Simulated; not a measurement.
# Fe3RhN: which magnetic order is lowest

Does Fe3RhN prefer parallel or opposed moments?

Method: PBEsol; plane-wave spin-polarised DFT, collinear, PAW, self-consistent single point; PAW set soft_1.

### Step 1. The structure

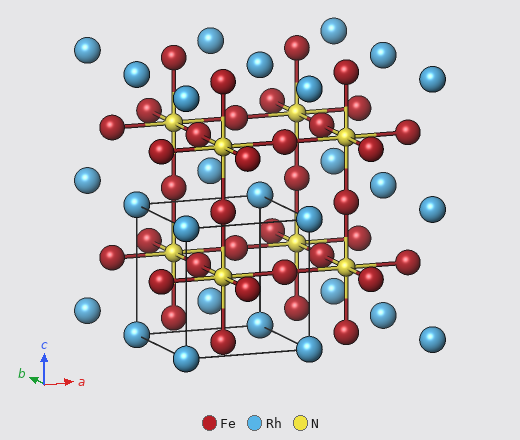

The cell as given, slightly off an axis (iron red, rhodium blue, nitrogen yellow). 2×2×2 cells are drawn. Some periodic images of atoms are drawn too.

### Step 2. Run 1 (ferro +++)

The first start has every moment pointing the same way.

input.yaml reads:

```yaml
crystal:
  lattice:
    - [3.8394358033, 0.0, 0.0]
    - [0.0, 3.8394358033, 0.0]
    - [0.0, 0.0, 3.8394358033]
  atoms:
    - { symbol: Fe, position: [0.0, 0.5, 0.5], spin: 2.8 }
    - { symbol: Fe, position: [0.5, 0.5, 0.0], spin: 2.8 }
    - { symbol: Fe, position: [0.5, 0.0, 0.5], spin: 2.8 }
    - { symbol: Rh, position: [0.0, 0.0, 0.0] }
    - { symbol: "N", position: [0.5, 0.5, 0.5] }
magnetization:
  spin_polarized: true
kpoints:
  mp_grid: { grid: [10, 10, 10] }
hamiltonian:
  xc: pbesol
  pseudopotentials: { kind: paw, paw: { folder: soft_1 }, xc_functional: pbe }
scf:
  occupations: { method: fermi_dirac, width: 0.1 }
  lower_state_search: "off"
checkpoint:
  write: ground.run
  compress: false
  write_wavefunctions: false
  write_every: 100000
```

Launch:

```bash
dft run input.yaml --threads 4 --pin off --max-ram 8192MiB --backend cpu --events-out ev --progress --plain --runs-dir out
```

Numbers of over 12 decimals in the logs are rounded to 6 here.

What it wrote:

```text
Engine: dft, aarch64-unknown-linux-gnu
Pseudopotentials: kind: paw
Pseudopotential: Fe, paw, valence charge 16, recommended cutoff 420 eV (normal), soft_1/Fe.paw
Pseudopotential: Rh, paw, valence charge 17, recommended cutoff 420 eV (normal), soft_1/Rh.paw
Pseudopotential: N, paw, valence charge 5, recommended cutoff 420 eV (normal), soft_1/N.paw
Functional definition: PBEsol
  exchange = pbesol_x
  correlation = pbesol_c
Crystal: 5 atoms, lattice volume = 56.598 Å³
Basis set: ecut = 420 eV, 1141 PW (Γ)
Bands: 48, of which v1, the nominal top of the filled ones, is band 35 counted from 1 (34 counted from 0)
Symmetry: 48 space group operations
Space group: Pm-3m (ITA 221), of the structure as read, at distance tolerance 3.8e-5 Å
Magnetic group: BNS 221.92 (UNI 1594), of the structure as read, at distance tolerance 3.8e-5 Å
k-points: 56 of 1000
Non-local potential: Fe, projectors of the file, l = 0: 3, l = 1: 2, l = 2: 3, l = 3: 1
Non-local potential: Rh, projectors of the file, l = 0: 3, l = 1: 2, l = 2: 2, l = 3: 1
Non-local potential: N, projectors of the file, l = 0: 2, l = 1: 2, l = 2: 1
PAW form: soft (Blöchl's): semilocal exchange-correlation on the pseudo side does not see the compensation charge
PAW frozen core: Fe, regenerated for the run's functional, and the local potential with it (the file was generated under x = pbe(κ = 0.804, μ = 0.219515), c = pbe(β = 0.066725))
PAW frozen core: Rh, regenerated for the run's functional, and the local potential with it (the file was generated under x = pbe(κ = 0.804, μ = 0.219515), c = pbe(β = 0.066725))
PAW frozen core: N, regenerated for the run's functional, and the local potential with it (the file was generated under x = pbe(κ = 0.804, μ = 0.219515), c = pbe(β = 0.066725))
PAW one-centre angular grid: Fe, 590 points (default); XC on 64 Gauss nodes
PAW one-centre angular grid: Rh, 590 points (default); XC on 64 Gauss nodes
PAW one-centre angular grid: N, 110 points (default); XC on 64 Gauss nodes
Initial density: superposition of atomic densities (chi_scale 0.1, normalization cell, long waves kept (reshape's long-wave potential 0.02 eV rms))
Starting moments: Σ|m| = 8.4 μB on 3 of 5 sites
Initial wavefunctions: pseudopotential atomic-orbital guess
Functional: x = pbesol(κ = 0.804, μ = 0.123457), c = pbesol(β = 0.046)
SCF iter   1: F=—  HF=-20065.243562 eV  |F-HF|=—  |Δ(HF+E_count)|=         —  Δρ=1.30e-1 (↑5.72e-2 ↓1.30e-1)  dr2=2.57e1  dr2_m=1.54e0  M=6.577 μB ∫|m|=6.644 μB  β_m=0.30  ethr=3.10e-3  ⟨swp⟩=5.7  Hψ=16978  notcnv=0  defer=55
preconditioner: auto → Kerker (q_TF=auto, 2.827 Å⁻¹)  [metal: Δε(μ)=0.003 eV  Ē_g=8.735 eV  σ=0.100 eV  W_gap=0.01  n_scr=18 (ndim 8)  ℏωp=30.4 eV  f_vac=0.000  D(μ)=6.02/eV (n_scr^D=80)]
spin=Collinear: Kerker preconditioning applied to the charge; magnetization (m = ρ↑ − ρ↓) channel mixes plain (no charge-response kernel on spin).
SCF iter   2: F=—  HF=-20064.987048 eV  |F-HF|=—  |Δ(HF+E_count)|=   2.57e-1  Δρ=6.55e-2 (↑6.55e-2 ↓6.47e-2)  dr2=9.66e0  dr2_m=1.95e-1  M=8.060 μB ∫|m|=8.195 μB  β_m=1.00  ethr=3.10e-3  ⟨swp⟩=3.0  Hψ=10591  notcnv=0  defer=287
SCF iter   3: F=—  HF=-20064.267861 eV  |F-HF|=—  |Δ(HF+E_count)|=   7.19e-1  Δρ=2.13e-2 (↑2.13e-2 ↓2.08e-2)  dr2=7.92e-1  dr2_m=3.64e-2  M=8.164 μB ∫|m|=8.378 μB  β_m=1.00  ethr=3.10e-3  ⟨swp⟩=2.6  Hψ=9360  notcnv=0  defer=295
SCF iter   4: F=—  HF=-20064.301401 eV  |F-HF|=—  |Δ(HF+E_count)|=   3.35e-2  Δρ=1.32e-2 (↑5.69e-3 ↓1.32e-2)  dr2=1.39e-1  dr2_m=2.03e-2  M=8.097 μB ∫|m|=8.318 μB  β_m=0.30  ethr=1.13e-3  ⟨swp⟩=2.2  Hψ=6848  notcnv=0  defer=295
SCF iter   5: F=—  HF=-20064.339658 eV  |F-HF|=—  |Δ(HF+E_count)|=   3.83e-2  Δρ=7.28e-3 (↑7.28e-3 ↓6.12e-3)  dr2=8.99e-2  dr2_m=1.12e-2  M=8.286 μB ∫|m|=8.509 μB  β_m=1.00  ethr=1.98e-4  ⟨swp⟩=2.1  Hψ=7153  notcnv=0  defer=291
SCF iter   6: F=—  HF=-20064.350628 eV  |F-HF|=—  |Δ(HF+E_count)|=   1.10e-2  Δρ=2.91e-3 (↑2.91e-3 ↓2.01e-3)  dr2=4.30e-3  dr2_m=2.30e-3  M=8.315 μB ∫|m|=8.546 μB  β_m=0.30  ethr=1.28e-4  ⟨swp⟩=1.0  Hψ=5368  notcnv=0  defer=291
SCF iter   7: F=—  HF=-20064.372355 eV  |F-HF|=—  |Δ(HF+E_count)|=   2.17e-2  Δρ=5.56e-3 (↑1.06e-3 ↓5.56e-3)  dr2=2.38e-2  dr2_m=4.31e-3  M=8.301 μB ∫|m|=8.532 μB  β_m=0.30  ethr=6.14e-6  ⟨swp⟩=2.0  Hψ=7676  notcnv=0  defer=291
SCF iter   8: F=—  HF=-20064.381122 eV  |F-HF|=—  |Δ(HF+E_count)|=   8.77e-3  Δρ=2.17e-3 (↑2.17e-3 ↓2.12e-3)  dr2=1.97e-4  dr2_m=2.27e-3  M=8.351 μB ∫|m|=8.585 μB  β_m=1.00  ethr=6.14e-6  ⟨swp⟩=1.9  Hψ=6149  notcnv=0  defer=291
SCF iter   9: F=—  HF=-20064.385526 eV  |F-HF|=—  |Δ(HF+E_count)|=   4.40e-3  Δρ=1.02e-3 (↑1.02e-3 ↓9.40e-4)  dr2=7.13e-5  dr2_m=4.61e-4  M=8.384 μB ∫|m|=8.621 μB  β_m=1.00  ethr=2.82e-7  ⟨swp⟩=2.2  Hψ=8931  notcnv=0  defer=291
SCF iter  10: F=—  HF=-20064.388423 eV  |F-HF|=—  |Δ(HF+E_count)|=   2.90e-3  Δρ=6.63e-4 (↑6.11e-4 ↓6.63e-4)  dr2=1.85e-5  dr2_m=2.02e-4  M=8.408 μB ∫|m|=8.647 μB  β_m=1.00  ethr=1.02e-7  ⟨swp⟩=2.5  Hψ=9323  notcnv=0  defer=291
[...]
SCF iter  14: F=—  HF=-20064.392702 eV  |F-HF|=—  |Δ(HF+E_count)|=   4.71e-4  Δρ=2.41e-4 (↑2.41e-4 ↓2.03e-4)  dr2=4.47e-6  dr2_m=2.45e-5  M=8.453 μB ∫|m|=8.698 μB  β_m=0.30  ethr=1.78e-8  ⟨swp⟩=2.4  Hψ=9705  notcnv=0  defer=291
Mixer restart at iter 14: flushing history
spin-set hold released at iteration 14 (site moments contracting): the magnetisation degrees of freedom join the quasi-Newton model from the next iteration; the mixer history was flushed
SCF iter  15: F=—  HF=-20064.393025 eV  |F-HF|=—  |Δ(HF+E_count)|=   3.23e-4  Δρ=3.20e-4 (↑3.20e-4 ↓3.11e-4)  dr2=3.90e-6  dr2_m=5.06e-5  M=8.459 μB ∫|m|=8.704 μB  β_m=0.57  ethr=6.39e-9  ⟨swp⟩=2.0  Hψ=9079  notcnv=0  defer=291
SCF iter  16: F=—  HF=-20064.393445 eV  |F-HF|=—  |Δ(HF+E_count)|=   4.20e-4  Δρ=4.99e-4 (↑4.19e-4 ↓4.99e-4)  dr2=4.52e-4  dr2_m=2.86e-5  M=8.474 μB ∫|m|=8.720 μB  β_m=0.57  ethr=5.57e-9  ⟨swp⟩=3.0  Hψ=10455  notcnv=0  defer=291
SCF iter  17: F=—  HF=-20064.393424 eV  |F-HF|=—  |Δ(HF+E_count)|=   2.15e-5  Δρ=4.68e-4 (↑2.48e-4 ↓4.68e-4)  dr2=1.40e-4  dr2_m=4.85e-5  M=8.484 μB ∫|m|=8.731 μB  β_m=0.69  ethr=5.57e-9  ⟨swp⟩=3.0  Hψ=10056  notcnv=0  defer=291
SCF iter  18: F=—  HF=-20064.393425 eV  |F-HF|=—  |Δ(HF+E_count)|=   1.77e-6  Δρ=1.42e-4 (↑1.33e-4 ↓1.42e-4)  dr2=1.32e-5  dr2_m=7.95e-6  M=8.485 μB ∫|m|=8.732 μB  β_m=0.69  ethr=5.57e-9  ⟨swp⟩=2.0  Hψ=8999  notcnv=0  defer=291
SCF iter  19: F=—  HF=-20064.393426 eV  |F-HF|=—  |Δ(HF+E_count)|=   9.49e-7  Δρ=4.87e-5 (↑1.96e-5 ↓4.87e-5)  dr2=1.45e-6  dr2_m=4.40e-7  M=8.486 μB ∫|m|=8.734 μB  β_m=0.66  ethr=5.57e-9  ⟨swp⟩=2.2  Hψ=6837  notcnv=0  defer=291
iter 20 met the thresholds in force, and the SCF goes on: an eigenvalue changes by 0.51 meV, over its tolerance of 0.50 meV (output.eigenvalues, Limitations)
SCF iter  20: F=-20064.393426 eV  HF=-20064.393426 eV  |F-HF|=1.23e-8  |Δ(HF+E_count)|=   4.11e-8  Δρ=4.74e-6 (↑2.34e-6 ↓4.74e-6)  dr2=1.42e-8  dr2_m=5.09e-9  M=8.486 μB ∫|m|=8.734 μB  β_m=0.74  ethr=1.43e-10  ⟨swp⟩=1.8  Hψ=12625  notcnv=0
SCF iter  21: F=-20064.393426 eV  HF=-20064.393426 eV  |F-HF|=1.46e-10  |Δ(HF+E_count)|=  8.15e-10  Δρ=1.39e-6 (↑1.39e-6 ↓1.16e-6)  dr2=6.73e-10  dr2_m=6.08e-10  M=8.486 μB ∫|m|=8.734 μB  ethr=2.03e-11  ⟨swp⟩=1.0  Hψ=13691  notcnv=0
SCF 1 converged in 21 iterations: F = -20064.393426 eV  dr2 = 6.73e-10
  greatest PAW one-centre occupation: 1.001 electrons in one spin orbital (limit 2), on the Fe atom at site 0 (counted from 0), in its partial waves of l = 1
SCF converged after 21 iterations
an eigenvalue changed by more than its tolerance at an iteration that met the thresholds in force, so the SCF went on 1 time: the last check found none over its tolerance
Magnetization: 8.4860 μB (39.2430 up, 30.7570 down)
Absolute magnetization: 8.7340 μB (∫|ρ↑−ρ↓|, with the PAW one-centre terms)
Spin contamination: 0.1313 ħ² per cell (⟨S²⟩ above its minimum at these occupations)
Per-site moments (μB) at R_I (Å): [(2.336169, 0.791884), (2.336169, 0.791884), (2.336169, 0.791884), (0.876233, 1.119893), (0.025013, 0.791884)]
Free energy (F): -20064.393426 eV
Harris-Foulkes:  -20064.393426 eV  (|F-HF|=1.46e-10)
Internal energy: -20064.230619 eV  (E = F + TS)
E sigma→0 (E₀):  -20064.312022 eV
Entropy (-TS):   -0.162808 eV (-32.562 meV/atom)
Fermi energy:    17.692168 eV
--- Per-component energies (eV) ---
  E_band       = -810.007287
  E_kinetic    = 1649.643559
  E_local      = -8489.801951  (includes V_loc(G=0)·N_el)
  E_nonlocal   = 1212.911600
  E_hartree    = 3422.520847
  E_xc         = -586.395994
  E_vxc        = -749.206222  (∫ρ·V_xc dr)
  E_paw        = -7714.478314  (= ΣΔE_a)
  E_vpaw       = -1278.592266  (= ΣTr[D̂ρ^β])
  E_aug_tail   = -0.001732  (compensation charges beyond the density's cutoff)
  E_ewald      = -9559.470540
  E_core_change = 0.841905  (= ΣΔE_core)
  E_smearing   = -0.162808  (= −TS)
  E_closure    = 0.000000  (closes the sum)
  Σ components = -20064.393426   (vs F -20064.393426, Δ=0.00e0)
```

Elapsed: 11 s, on 4 threads of Arm Neoverse V1, shared host; peak memory 0.49 GiB; 39 s of CPU time.

Reading the cycles: dr2 is the Hartree energy of the density residual (eV), the measure of convergence; HF is the Harris–Foulkes estimate of the energy, which meets the free energy F at convergence.

Site moment by atom:

```
atom  site moment (μB)
 Fe1              2.34
 Fe2              2.34
 Fe3              2.34
 Rh4              0.88
  N5              0.03
```

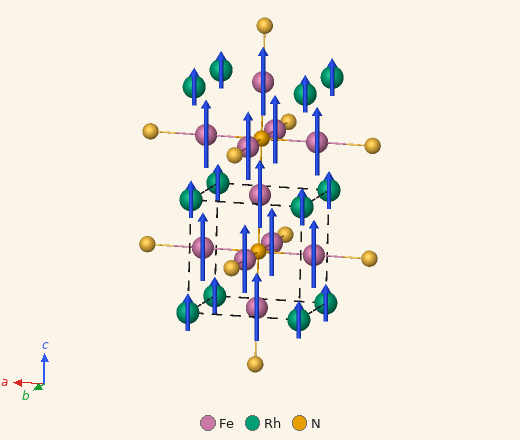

Site moment as arrows, the longest 2.34 μB. Up and down stand for the sign. Arrows give size and sign along the axis of quantisation, drawn up and down the page. Each arrow also spans its atom, so small moments look longer than they are. 1×1×2 cells are drawn. Some periodic images of atoms are drawn too.

The run ends ferromagnetic, with moments up to 2.34 μB.

### Step 3. Order 2, typed as ferri ++−

Now an order with opposed moments, at the same cutoff and smearing.

Edit input.yaml of step 2 so:

```diff
@@ -8,3 +8,3 @@
     - { symbol: Fe, position: [0.5, 0.5, 0.0], spin: 2.8 }
-    - { symbol: Fe, position: [0.5, 0.0, 0.5], spin: 2.8 }
+    - { symbol: Fe, position: [0.5, 0.0, 0.5], spin: -2.8 }
     - { symbol: Rh, position: [0.0, 0.0, 0.0] }
```

What it wrote:

```text
[...]
Crystal: 5 atoms, lattice volume = 56.598 Å³
Basis set: ecut = 420 eV, 1141 PW (Γ)
Bands: 48, of which v1, the nominal top of the filled ones, is band 35 counted from 1 (34 counted from 0)
Symmetry: 16 space group operations
[...]
k-points: 126 of 1000
[...]
Starting moments: Σ|m| = 8.4 μB on 3 of 5 sites
[...]
SCF iter   1: F=—  HF=-20064.965790 eV  |F-HF|=—  |Δ(HF+E_count)|=         —  Δρ=1.13e-1 (↑8.19e-2 ↓1.13e-1)  dr2=2.32e1  dr2_m=1.68e0  M=2.126 μB ∫|m|=6.370 μB  β_m=0.30  ethr=3.10e-3  ⟨swp⟩=5.4  Hψ=38268  notcnv=0  defer=252
[...]
SCF iter  20: F=-20064.131300 eV  HF=-20064.131300 eV  |F-HF|=2.60e-9  |Δ(HF+E_count)|=   7.17e-9  Δρ=1.75e-6 (↑1.70e-6 ↓1.75e-6)  dr2=4.00e-9  dr2_m=3.58e-10  M=3.179 μB ∫|m|=7.683 μB  ethr=1.43e-10  ⟨swp⟩=2.3  Hψ=22295  notcnv=0
SCF 1 converged in 20 iterations: F = -20064.131300 eV  dr2 = 4.00e-9
[...]
SCF converged after 20 iterations
Magnetization: 3.1791 μB (36.5895 up, 33.4105 down)
Absolute magnetization: 7.6855 μB (∫|ρ↑−ρ↓|, with the PAW one-centre terms)
[...]
Per-site moments (μB) at R_I (Å): [(2.242077, 0.791884), (2.242077, 0.791884), (-1.874446, 0.791884), (0.377362, 1.119893), (-0.00536306, 0.791884)]
Free energy (F): -20064.131300 eV
[...]
Internal energy: -20063.903685 eV  (E = F + TS)
E sigma→0 (E₀):  -20064.017493 eV
Entropy (-TS):   -0.227616 eV (-45.523 meV/atom)
Fermi energy:    17.871008 eV
[...]
```

The job ended after 18 s (4 threads; peak memory 0.71 GiB).

Site moment by atom:

```
atom  site moment (μB)
 Fe1              2.24
 Fe2              2.24
 Fe3             -1.87
 Rh4              0.38
  N5             -0.01
```

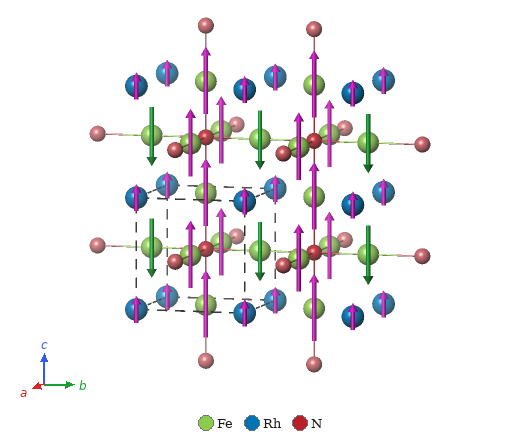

Site moment as arrows, the longest 2.24 μB. Up and down stand for the sign. Arrows give size and sign along the axis of quantisation, drawn up and down the page. Each arrow also spans its atom, so small moments look longer than they are. The two directions have two colours. 1×2×2 cells are drawn. Some periodic images of atoms are drawn too.

The run ends ferrimagnetic, with moments up to 2.24 μB, 52.4 meV an atom above the first run in free energy.

### Step 4. Run 3 (antiferro q=(0,0,1/2) +−+−−+)

Wavevectors q are in fractions of the reciprocal vectors of the first cell as typed.

The cell is doubled to 10 atoms to hold this order.

input.yaml, the sections that differ from step 3:

```yaml
crystal:
  lattice:
    - [3.8394358033, 0.0, 0.0]
    - [0.0, 3.8394358033, 0.0]
    - [0.0, 0.0, 7.6788716066]
  atoms:
    - { symbol: Fe, position: [0.0, 0.5, 0.25], spin: 2.8 }
    - { symbol: Fe, position: [0.0, 0.5, 0.75], spin: -2.8 }
    - { symbol: Fe, position: [0.5, 0.5, 0.0], spin: 2.8 }
    - { symbol: Fe, position: [0.5, 0.5, 0.5], spin: -2.8 }
    - { symbol: Fe, position: [0.5, 0.0, 0.25], spin: -2.8 }
    - { symbol: Fe, position: [0.5, 0.0, 0.75], spin: 2.8 }
    - { symbol: Rh, position: [0.0, 0.0, 0.0] }
    - { symbol: Rh, position: [0.0, 0.0, 0.5] }
    - { symbol: "N", position: [0.5, 0.5, 0.25] }
    - { symbol: "N", position: [0.5, 0.5, 0.75] }
kpoints:
  mp_grid: { grid: [10, 10, 5] }
# magnetization, hamiltonian, scf, checkpoint: as in step 3
```

What it wrote:

```text
[...]
Crystal: 10 atoms, lattice volume = 113.196 Å³
Basis set: ecut = 420 eV, 2249 PW (Γ)
Bands: 95, of which v1, the nominal top of the filled ones, is band 70 counted from 1 (69 counted from 0)
Symmetry: 8 space group operations
[...]
k-points: 63 of 500 (time reversal used)
[...]
Starting moments: Σ|m| = 16.8 μB on 6 of 10 sites
[...]
Free energy (F): -40128.384236 eV
[...]
Internal energy: -40127.952970 eV  (E = F + TS)
E sigma→0 (E₀):  -40128.168603 eV
Entropy (-TS):   -0.431266 eV (-43.127 meV/atom)
Fermi energy:    17.843000 eV
[...]
[key lines of the parts left out:]
SCF converged after 20 iterations
Magnetization: 0.0000 μB (70.0000 up, 70.0000 down)
```

It took 35 s on 4 threads; peak memory 1 GiB.

Site moment by atom:

```
atom  site moment (μB)
 Fe1              2.08
 Fe2             -2.08
 Fe3              2.07
 Fe4             -2.07
 Fe5             -2.08
 Fe6              2.08
 Rh7              0.38
 Rh8             -0.38
  N9              0.00
 N10              0.00
```

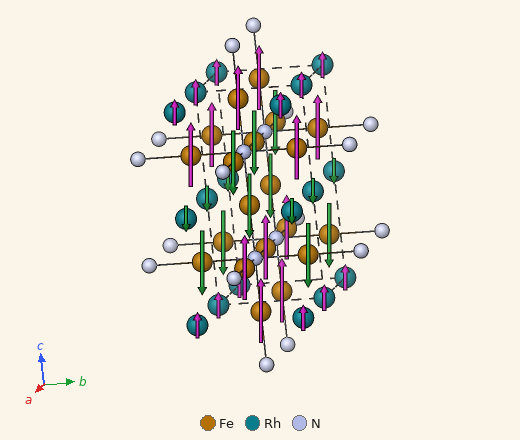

Site moment as arrows, the longest 2.08 μB. Up and down stand for the sign. Arrows give size and sign along the axis of quantisation, drawn up and down the page. Each arrow also spans its atom, so small moments look longer than they are. The two directions have two colours. 2×1×1 cells are drawn. Some periodic images of atoms are drawn too.

The run ends antiferromagnetic, with moments up to 2.08 μB, 40.3 meV an atom above the first run in free energy.

[end of part 1 of 2]

[Logs and program files are shortened in this print: banners, set-up blocks, solver, clock and traceback lines can be left out without a mark of their own.]

[Logs are printed without paths, hosts, clocks, repeated set-up lines and the standing remarks that a program may print on its own settings, such as how far it seeks lower states.]

[Hosts, paths, dates, database ids (printed as entryN), source tags and the programs' standing remarks are cut or masked in the printed files.]

[Where a cell is said to come from a database of computed structures, the database is the Materials Project.]
